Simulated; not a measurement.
# NHCl (quartet): from Hartree-Fock to the top rungs at distance Cl1–H2 along a hydrogen transfer = 1.549 Å, 6-31G

Aim: climb from Hartree-Fock through coupled cluster and multireference methods for NHCl (quartet) at one geometry and basis, and see what each rung misses.

Computed with an electronic-structure code, Gaussian basis. Level: 6-31G, core rule «outside noble gas», up to 6 orbitals frozen.

Plan: UHF; CCSD(T) on ROHF; CCSD(T) on UHF; BCCD(T) on ROHF; CISD; CCSDT(Q) on ROHF; CCSDT(Q) on UHF; CASSCF and MRCISD+Q, 5 electrons in 5 orbitals; CASSCF and NEVPT2, 5 electrons in 5 orbitals; CASSCF and MRCISD+Q, 13 electrons in 9 orbitals; CASSCF and NEVPT4(SD), 13 electrons in 9 orbitals; CASSCF and NEVPT2, 13 electrons in 9 orbitals.

### 1 What is computed

The geometry derives from fragments relaxed apart (PBE0/def2-TZVP) and kept rigid, so it is no stationary point. A hydrogen atom is moved between rigid fragments.

3 atoms, charge 0, spin multiplicity 4.

Atoms are counted from 1 here; the program's logs count them from 0.

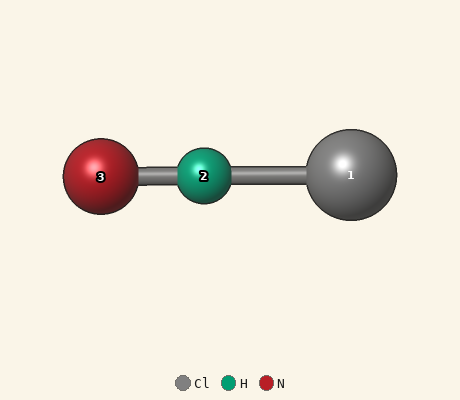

The geometry (chlorine grey, hydrogen teal, nitrogen red); atoms are numbered from 1 in the order of the file.

Coordinates:

```
Cl    0.0000    0.0000   -1.3943
H     0.0000    0.0000    0.1547
N     0.0000    0.0000    1.2397
```

In the tables R marks a restricted open-shell determinant and U an unrestricted one; 'pair' is the active space of 5 electrons in 5 orbitals; 'valence' is the active space of 13 electrons in 9 orbitals; energies count from the table's Hartree-Fock row.

### 2 UHF

Contents of in.yaml:

```yaml
crystal:
  periodic: [false, false, false]
  atoms:
    - {symbol: Cl, position_ang: [0.000000, 0.000000, -1.394333]}
    - {symbol: H, position_ang: [0.000000, 0.000000, 0.154667]}
    - {symbol: N, position_ang: [0.000000, 0.000000, 1.239667]}
basis:
  gaussian: {orbitals: 6-31G}
magnetization: {spin_polarized: true, initial_magnetization: 3}
hamiltonian: {xc: hf}
output: {orbitals: {seedname: orbitals}}
```

Launch:

```bash
$ dft run in.yaml --threads 1 --pin off --events-out ev --progress --plain --max-ram 3968MiB --backend cpu
```

Log:

```text
Functional definition: HF
  name "HF"
  cite "Fock, Z. Phys. 61, 126 (1930) doi:10.1007/BF01340294"
  parent pbe
  exchange = exact_x
  correlation = 0
304 factors; integrals over basis functions are off by at most 2.6e-4 eV
mean field evaluation 1: about -13995.3409 eV, gradient 1.1e1 eV
mean field evaluation 2: about -13995.3652 eV, gradient 1.1e1 eV
mean field evaluation 4: about -13996.4648 eV, gradient 1.8e0 eV
mean field evaluation 8: about -13996.5251 eV, gradient 7.5e-3 eV
mean field evaluation 16: about -13990.2867 eV, gradient 1.5e1 eV
mean field -13996.52507710 eV, -514.3628093979 hartree, gradient 2.0e-5 eV, S^2 3.792494; 0 other end points of the search recorded, 0 dependent functions left out
reference -13996.52507710 eV, -514.3628093979 hartree; 14, 11 occupied and 10, 13 virtual orbitals, 304 factors
Total energy: -13996.52507710 eV, -514.3628093979 hartree
```

Run time: 0.15 s. Hardware: 1 thread of AMD EPYC 7R13, shared host.

From the report: ⟨S²⟩ of the determinant 3.792 (pure quartet: 3.75).

### 3 CCSD(T) on ROHF

in.yaml: that of step 2 with these lines changed.

```diff
@@ -8,4 +8,4 @@
   gaussian: {orbitals: 6-31G}
-magnetization: {spin_polarized: true, initial_magnetization: 3}
-hamiltonian: {xc: hf}
-output: {orbitals: {seedname: orbitals}}
+magnetization: {spin_polarized: false, initial_magnetization: 3}
+correlation: {method: ccsd_t, electrons: outside_noble_gas}
+output: {forces: true}
```

Same command.

Log, cut to the lines that bear on the results:

```text
Functional definition: HF
  name "HF"
  cite "Fock, Z. Phys. 61, 126 (1930) doi:10.1007/BF01340294"
  parent pbe
[...]
304 factors; integrals over basis functions are off by at most 2.6e-4 eV
[...]
mean field -13996.10535882 eV, -514.3473850356 hartree, gradient 3.2e-6 eV, S^2 3.750000; 7 other end points of the search recorded, 0 dependent functions left out
[...]
determinant -13996.10535882 eV, -514.3473850356 hartree, with singles and doubles -13999.46103707 eV, -514.4707039369 hartree
determinant -13994.87783708 eV, -514.3022744438 hartree, with singles and doubles -13997.73368902 eV, -514.4072250669 hartree
6 core orbitals not correlated: weight in the atoms' cores, before any rotation towards them, 1.000 or more for the frozen orbitals, at most 0.000 for the correlated occupied ones
reference -13996.10535882 eV, -514.3473850356 hartree; 8, 5 occupied and 10, 13 virtual orbitals, 304 factors
second order -2.66429500 eV of doubles, -0.22398905 eV of singles
cycle   1  -3.19342106 eV  change   -3.1e-1 eV  update   5.0e-2
[...]
cycle  14  -3.35562273 eV  change    3.4e-7 eV  update   2.3e-7
perturbative correction -0.04715041 eV, -0.0017327455 hartree
WARN: these amplitudes may be one of several solutions (largest doubles amplitude 0.07, level shift 0.18 eV)
[...]
Total energy: -13999.50813196 eV, -514.4724346420 hartree
Atom 0 at     0.000000     0.000000    -1.394333 Å, force     0.000000     0.000000    -1.543224 eV/Å
Atom 1 at     0.000000     0.000000     0.154667 Å, force    -0.000000     0.000000    -1.693976 eV/Å
Atom 2 at     0.000000     0.000000     1.239667 Å, force     0.000000    -0.000000     3.237201 eV/Å
Dipole moment:    -0.000000    -0.000000     0.254065 e Å
```

Run time: 1 s. Hardware: 1 thread of AMD EPYC 7R13, shared host.

From the report: correlation -3.4028 eV; T1 0.022; largest double amplitude 0.07. The report flags that the cluster equations may have other roots.

### 4 CCSD(T) on UHF

in.yaml: that of step 3 with these lines changed.

```diff
@@ -8,3 +8,3 @@
   gaussian: {orbitals: 6-31G}
-magnetization: {spin_polarized: false, initial_magnetization: 3}
+magnetization: {spin_polarized: true, initial_magnetization: 3}
 correlation: {method: ccsd_t, electrons: outside_noble_gas}
```

Same command.

Log, cut to the lines that bear on the results:

```text
Functional definition: HF
  name "HF"
  cite "Fock, Z. Phys. 61, 126 (1930) doi:10.1007/BF01340294"
  parent pbe
[...]
304 factors; integrals over basis functions are off by at most 2.6e-4 eV
[...]
mean field -13996.52507710 eV, -514.3628093979 hartree, gradient 3.6e-6 eV, S^2 3.792494; 5 other end points of the search recorded, 0 dependent functions left out
determinant -13996.52507710 eV, -514.3628093979 hartree, with singles and doubles -13999.46963852 eV, -514.4710200341 hartree
determinant -13994.99638729 eV, -514.3066310836 hartree, with singles and doubles -13997.73479495 eV, -514.4072657089 hartree
determinant -13992.30361795 eV, -514.2076736357 hartree, with singles and doubles -13995.11886992 eV, -514.3111322372 hartree
6 core orbitals not correlated: weight in the atoms' cores, before any rotation towards them, 1.000 or more for the frozen orbitals, at most 0.000 for the correlated occupied ones
reference -13996.52507710 eV, -514.3628093979 hartree; 8, 5 occupied and 10, 13 virtual orbitals, 304 factors
second order -2.40556966 eV of doubles, -0.00000000 eV of singles
cycle   1  -2.94447123 eV  change    9.0e-5 eV  update   1.1e-3
[...]
cycle   9  -2.94477299 eV  change    7.5e-7 eV  update   4.1e-7
perturbative correction -0.04124990 eV, -0.0015159058 hartree
[...]
Total energy: -13999.51109998 eV, -514.4725437150 hartree
Atom 0 at     0.000000     0.000000    -1.394333 Å, force    -0.000000     0.000000    -1.546355 eV/Å
Atom 1 at     0.000000     0.000000     0.154667 Å, force     0.000000     0.000000    -1.694225 eV/Å
Atom 2 at     0.000000     0.000000     1.239667 Å, force     0.000000    -0.000000     3.240580 eV/Å
Dipole moment:    -0.000000     0.000000     0.254174 e Å
```

It took 0.94 s on 1 thread of AMD EPYC 7R13, shared host.

From the report: ⟨S²⟩ of the determinant 3.792 (pure quartet: 3.75); correlation -2.9860 eV; T1 0.015; largest double amplitude 0.07.

### 5 BCCD(T) on ROHF

in.yaml: that of step 4 with these lines changed.

```diff
@@ -8,4 +8,3 @@
   gaussian: {orbitals: 6-31G}
-magnetization: {spin_polarized: true, initial_magnetization: 3}
-correlation: {method: ccsd_t, electrons: outside_noble_gas}
-output: {forces: true}
+magnetization: {spin_polarized: false, initial_magnetization: 3}
+correlation: {method: bccd_t, electrons: outside_noble_gas}
```

Launched as before.

Log, cut to the lines that bear on the results:

```text
Functional definition: HF
  name "HF"
  cite "Fock, Z. Phys. 61, 126 (1930) doi:10.1007/BF01340294"
  parent pbe
[...]
304 factors; integrals over basis functions are off by at most 2.6e-4 eV
[...]
mean field -13996.10535882 eV, -514.3473850356 hartree, gradient 3.2e-6 eV, S^2 3.750000; 7 other end points of the search recorded, 0 dependent functions left out
[...]
determinant -13996.10535882 eV, -514.3473850356 hartree, with singles and doubles -13999.46103707 eV, -514.4707039369 hartree
determinant -13994.87783708 eV, -514.3022744438 hartree, with singles and doubles -13997.73368902 eV, -514.4072250669 hartree
6 core orbitals not correlated: weight in the atoms' cores, before any rotation towards them, 1.000 or more for the frozen orbitals, at most 0.000 for the correlated occupied ones
reference -13996.10535882 eV, -514.3473850356 hartree; 8, 5 occupied and 10, 13 virtual orbitals, 304 factors
second order -2.66429500 eV of doubles, -0.22398905 eV of singles
cycle   1  -3.22275419 eV  change   -3.4e-1 eV  update   5.0e-2
[...]
cycle  11  -3.35197986 eV  change   -1.3e-5 eV  update   1.0e-5
perturbative correction -0.05054969 eV, -0.0018576667 hartree
WARN: these amplitudes may be one of several solutions (largest doubles amplitude 0.07, level shift 0.18 eV)
Total energy: -13999.50788836 eV, -514.4724256901 hartree
```

Wall time 0.84 s (1 thread of AMD EPYC 7R13, shared host).

From the report: correlation -3.4025 eV; largest double amplitude 0.07. The report flags that the cluster equations may have other roots.

### 6 CISD

in.yaml: that of step 5 with these lines changed.

```diff
@@ -9,2 +9,2 @@
 magnetization: {spin_polarized: false, initial_magnetization: 3}
-correlation: {method: bccd_t, electrons: outside_noble_gas}
+correlation: {active_space: {ras: {orbitals: [5, 3, 10], electrons: 13, max_holes: 2, max_particles: 2}, fixed_orbitals: true}}
```

Same command.

Log:

```text
Functional definition: HF
  name "HF"
  cite "Fock, Z. Phys. 61, 126 (1930) doi:10.1007/BF01340294"
  parent pbe
  exchange = exact_x
  correlation = 0
304 factors; integrals over basis functions are off by at most 2.6e-4 eV
mean field evaluation 1: about -13994.9317 eV, gradient 1.4e1 eV
mean field evaluation 2: about -13994.9471 eV, gradient 1.4e1 eV
mean field evaluation 4: about -13996.0830 eV, gradient 1.2e0 eV
mean field evaluation 8: about -13996.1052 eV, gradient 5.3e-2 eV
mean field evaluation 16: about -13993.4674 eV, gradient 2.0e1 eV
mean field evaluation 32: about -13995.9084 eV, gradient 4.3e0 eV
mean field evaluation 64: about -13994.8778 eV, gradient 2.5e-6 eV
mean field -13996.10535882 eV, -514.3473850356 hartree, gradient 3.2e-6 eV, S^2 3.750000; 7 other end points of the search recorded, 0 dependent functions left out
reference -13996.10535882 eV, -514.3473850356 hartree; 14, 11 occupied and 10, 13 virtual orbitals, 304 factors
state -13999.33360520 eV, -514.4660209020 hartree
Total energy: -13999.33360520 eV, -514.4660209020 hartree
```

Run time: 1.6 s. Hardware: 1 thread of AMD EPYC 7R13, shared host.

From the report: 8,776 determinants.

### 7 CCSDT(Q) on ROHF

in.yaml: that of step 6 with these lines changed.

```diff
@@ -9,2 +9,2 @@
 magnetization: {spin_polarized: false, initial_magnetization: 3}
-correlation: {active_space: {ras: {orbitals: [5, 3, 10], electrons: 13, max_holes: 2, max_particles: 2}, fixed_orbitals: true}}
+correlation: {method: ccsdt_q, electrons: outside_noble_gas}
```

The command is unchanged.

Log, cut to the lines that bear on the results:

```text
Functional definition: HF
  name "HF"
  cite "Fock, Z. Phys. 61, 126 (1930) doi:10.1007/BF01340294"
  parent pbe
[...]
481 factors; integrals over basis functions are off by at most 6.4e-8 eV
[...]
mean field -13996.10546194 eV, -514.3473888252 hartree, gradient 3.2e-6 eV, S^2 3.750000; 7 other end points of the search recorded, 0 dependent functions left out
[...]
determinant -13996.10546194 eV, -514.3473888252 hartree, with singles and doubles -13999.46111119 eV, -514.4707066609 hartree
determinant -13994.87793626 eV, -514.3022780886 hartree, with singles and doubles -13997.73378254 eV, -514.4072285035 hartree
6 core orbitals not correlated: weight in the atoms' cores, before any rotation towards them, 1.000 or more for the frozen orbitals, at most 0.000 for the correlated occupied ones
reference -13996.10546194 eV, -514.3473888252 hartree; 8, 5 occupied and 10, 13 virtual orbitals, 481 factors
second order -2.66431710 eV of doubles, -0.22398490 eV of singles
cycle   1  -3.19341372 eV  change   -3.1e-1 eV  update   5.3e-2
[...]
cycle  16  -3.41461195 eV  change   -5.4e-7 eV  update   8.3e-7
perturbative correction -0.00398284 eV, -0.0001463667 hartree
WARN: these amplitudes may be one of several solutions (largest doubles amplitude 0.08, level shift 0.18 eV)
Total energy: -13999.52405673 eV, -514.4730198665 hartree
```

Run time: 4.4 s. Hardware: 1 thread of AMD EPYC 7R13, shared host.

From the report: correlation -3.4186 eV; T1 0.022; largest double amplitude 0.08. The report flags that the cluster equations may have other roots.

### 8 CCSDT(Q) on UHF

in.yaml: that of step 7 with these lines changed.

```diff
@@ -8,3 +8,3 @@
   gaussian: {orbitals: 6-31G}
-magnetization: {spin_polarized: false, initial_magnetization: 3}
+magnetization: {spin_polarized: true, initial_magnetization: 3}
 correlation: {method: ccsdt_q, electrons: outside_noble_gas}
```

The command is unchanged.

Log, cut to the lines that bear on the results:

```text
Functional definition: HF
  name "HF"
  cite "Fock, Z. Phys. 61, 126 (1930) doi:10.1007/BF01340294"
  parent pbe
[...]
481 factors; integrals over basis functions are off by at most 6.4e-8 eV
[...]
mean field -13996.52517129 eV, -514.3628128594 hartree, gradient 3.6e-6 eV, S^2 3.792494; 5 other end points of the search recorded, 0 dependent functions left out
determinant -13996.52517129 eV, -514.3628128594 hartree, with singles and doubles -13999.46971241 eV, -514.4710227498 hartree
determinant -13994.99648214 eV, -514.3066345694 hartree, with singles and doubles -13997.73488844 eV, -514.4072691447 hartree
determinant -13992.30373095 eV, -514.2076777881 hartree, with singles and doubles -13995.11898398 eV, -514.3111364288 hartree
6 core orbitals not correlated: weight in the atoms' cores, before any rotation towards them, 1.000 or more for the frozen orbitals, at most 0.000 for the correlated occupied ones
reference -13996.52517129 eV, -514.3628128594 hartree; 8, 5 occupied and 10, 13 virtual orbitals, 481 factors
second order -2.40559003 eV of doubles, -0.00000000 eV of singles
cycle   1  -2.74099478 eV  change   -3.4e-1 eV  update   5.4e-2
[...]
cycle  17  -2.99695322 eV  change   -4.6e-7 eV  update   4.2e-7
perturbative correction -0.00367027 eV, -0.0001348798 hartree
Total energy: -13999.52579478 eV, -514.4730837386 hartree
```

Run time: 3.9 s. Hardware: 1 thread of AMD EPYC 7R13, shared host.

From the report: ⟨S²⟩ of the determinant 3.792 (pure quartet: 3.75); correlation -3.0006 eV; T1 0.015; largest double amplitude 0.07.

### 9 CASSCF and MRCISD+Q, 5 electrons in 5 orbitals

in.yaml: that of step 8 with these lines changed.

```diff
@@ -8,3 +8,3 @@
   gaussian: {orbitals: 6-31G}
-magnetization: {spin_polarized: true, initial_magnetization: 3}
-correlation: {method: ccsdt_q, electrons: outside_noble_gas}
+magnetization: {spin_polarized: false, initial_magnetization: 3}
+correlation: {method: fic_mrcisd_q, electrons: outside_noble_gas, active_space: {window: {electrons: 5, orbitals: 5}}}
```

The command is unchanged.

Log, cut to the lines that bear on the results:

```text
Functional definition: HF
  name "HF"
  cite "Fock, Z. Phys. 61, 126 (1930) doi:10.1007/BF01340294"
  parent pbe
[...]
304 factors; integrals over basis functions are off by at most 2.6e-4 eV
[...]
mean field -13996.10535882 eV, -514.3473850356 hartree, gradient 3.2e-6 eV, S^2 3.750000; 7 other end points of the search recorded, 0 dependent functions left out
reference -13996.10535882 eV, -514.3473850356 hartree; 14, 11 occupied and 10, 13 virtual orbitals, 304 factors
state -13996.93977277 eV, -514.3780491828 hartree
contracted CI cycle   1: correlation 0.00000000 eV, 0.0000000000 hartree, residual 1.24e1 eV
contracted CI cycle   2: correlation -2.33380625 eV, -0.0857657979 hartree, residual 2.16e0 eV
contracted CI cycle   3: correlation -2.42117641 eV, -0.0889765918 hartree, residual 5.72e-1 eV
contracted CI cycle   4: correlation -2.42791011 eV, -0.0892240507 hartree, residual 2.26e-1 eV
contracted CI cycle   5: correlation -2.42930575 eV, -0.0892753396 hartree, residual 1.33e-1 eV
contracted CI cycle   6: correlation -2.42977831 eV, -0.0892927058 hartree, residual 7.20e-2 eV
contracted CI cycle   7: correlation -2.42991041 eV, -0.0892975607 hartree, residual 3.21e-2 eV
contracted CI cycle   8: correlation -2.42993248 eV, -0.0892983716 hartree, residual 1.14e-2 eV
contracted CI cycle   9: correlation -2.42993498 eV, -0.0892984633 hartree, residual 3.95e-3 eV
contracted CI cycle  10: correlation -2.42993528 eV, -0.0892984746 hartree, residual 1.34e-3 eV
state -13996.93977277 eV, -514.3780491828 hartree; corrected -13999.47905021 eV, -514.4713659074 hartree
Total energy: -13999.47905021 eV, -514.4713659074 hartree
```

Run time: 0.96 s. Hardware: 1 thread of AMD EPYC 7R13, shared host.

From the report: 11 determinants; active occupations 1.97, 1.00, 1.00, 1.00, 0.03.

### 10 CASSCF and NEVPT2, 5 electrons in 5 orbitals

in.yaml: that of step 9 with these lines changed.

```diff
@@ -9,2 +9,2 @@
 magnetization: {spin_polarized: false, initial_magnetization: 3}
-correlation: {method: fic_mrcisd_q, electrons: outside_noble_gas, active_space: {window: {electrons: 5, orbitals: 5}}}
+correlation: {method: sc_nevpt2, electrons: outside_noble_gas, active_space: {window: {electrons: 5, orbitals: 5}}}
```

The command is unchanged.

Log:

```text
Functional definition: HF
  name "HF"
  cite "Fock, Z. Phys. 61, 126 (1930) doi:10.1007/BF01340294"
  parent pbe
  exchange = exact_x
  correlation = 0
304 factors; integrals over basis functions are off by at most 2.6e-4 eV
mean field evaluation 1: about -13994.9317 eV, gradient 1.4e1 eV
mean field evaluation 2: about -13994.9471 eV, gradient 1.4e1 eV
mean field evaluation 4: about -13996.0830 eV, gradient 1.2e0 eV
mean field evaluation 8: about -13996.1052 eV, gradient 5.3e-2 eV
mean field evaluation 16: about -13993.4674 eV, gradient 2.0e1 eV
mean field evaluation 32: about -13995.9084 eV, gradient 4.3e0 eV
mean field evaluation 64: about -13994.8778 eV, gradient 2.5e-6 eV
mean field -13996.10535882 eV, -514.3473850356 hartree, gradient 3.2e-6 eV, S^2 3.750000; 7 other end points of the search recorded, 0 dependent functions left out
reference -13996.10535882 eV, -514.3473850356 hartree; 14, 11 occupied and 10, 13 virtual orbitals, 304 factors
state -13996.93977277 eV, -514.3780491828 hartree
state -13996.93977277 eV, -514.3780491828 hartree; corrected -13999.01395605 eV, -514.4542740122 hartree
Total energy: -13999.01395605 eV, -514.4542740122 hartree
```

Wall time 0.48 s (1 thread of AMD EPYC 7R13, shared host).

From the report: 11 determinants; active occupations 1.97, 1.00, 1.00, 1.00, 0.03.

### 11 CASSCF and MRCISD+Q, 13 electrons in 9 orbitals

in.yaml: that of step 10 with these lines changed.

```diff
@@ -9,2 +9,2 @@
 magnetization: {spin_polarized: false, initial_magnetization: 3}
-correlation: {method: sc_nevpt2, electrons: outside_noble_gas, active_space: {window: {electrons: 5, orbitals: 5}}}
+correlation: {method: fic_mrcisd_q, electrons: outside_noble_gas, active_space: {window: {electrons: 13, orbitals: 9}, shells: [{species: Cl, l: s, shell: 3}, {species: Cl, l: p, shell: 3}, {species: H, l: s, shell: 1}, {species: "N", l: s, shell: 2}, {species: "N", l: p, shell: 2}]}}
```

The command is unchanged.

Log, cut to the lines that bear on the results:

```text
Functional definition: HF
  name "HF"
  cite "Fock, Z. Phys. 61, 126 (1930) doi:10.1007/BF01340294"
  parent pbe
[...]
481 factors; integrals over basis functions are off by at most 6.4e-8 eV
[...]
mean field -13996.10546194 eV, -514.3473888252 hartree, gradient 3.2e-6 eV, S^2 3.750000; 7 other end points of the search recorded, 0 dependent functions left out
reference -13996.10546194 eV, -514.3473888252 hartree; 14, 11 occupied and 10, 13 virtual orbitals, 481 factors
state -13997.16598175 eV, -514.3863622093 hartree
contracted CI cycle   1: correlation 0.00000000 eV, 0.0000000000 hartree, residual 1.21e1 eV
contracted CI cycle   2: correlation -2.14754398 eV, -0.0789207858 hartree, residual 2.34e0 eV
contracted CI cycle   3: correlation -2.23852485 eV, -0.0822642711 hartree, residual 4.85e-1 eV
contracted CI cycle   4: correlation -2.24271751 eV, -0.0824183483 hartree, residual 1.12e-1 eV
contracted CI cycle   5: correlation -2.24293457 eV, -0.0824263251 hartree, residual 2.63e-2 eV
contracted CI cycle   6: correlation -2.24294547 eV, -0.0824267256 hartree, residual 6.04e-3 eV
contracted CI cycle   7: correlation -2.24294604 eV, -0.0824267467 hartree, residual 1.40e-3 eV
state -13997.16598175 eV, -514.3863622093 hartree; corrected -13999.49385406 eV, -514.4719099390 hartree
Total energy: -13999.49385406 eV, -514.4719099390 hartree
Checks for a lower state left out: starts, orbital_swaps
```

Wall time 2.1 s (1 thread of AMD EPYC 7R13, shared host); peak memory 0.35 GiB.

From the report: 320 determinants; active occupations 2.00, 2.00, 2.00, 1.99, 1.97, 1.00, 1.00, 1.00, 0.04.

[end of part 1 of 2]
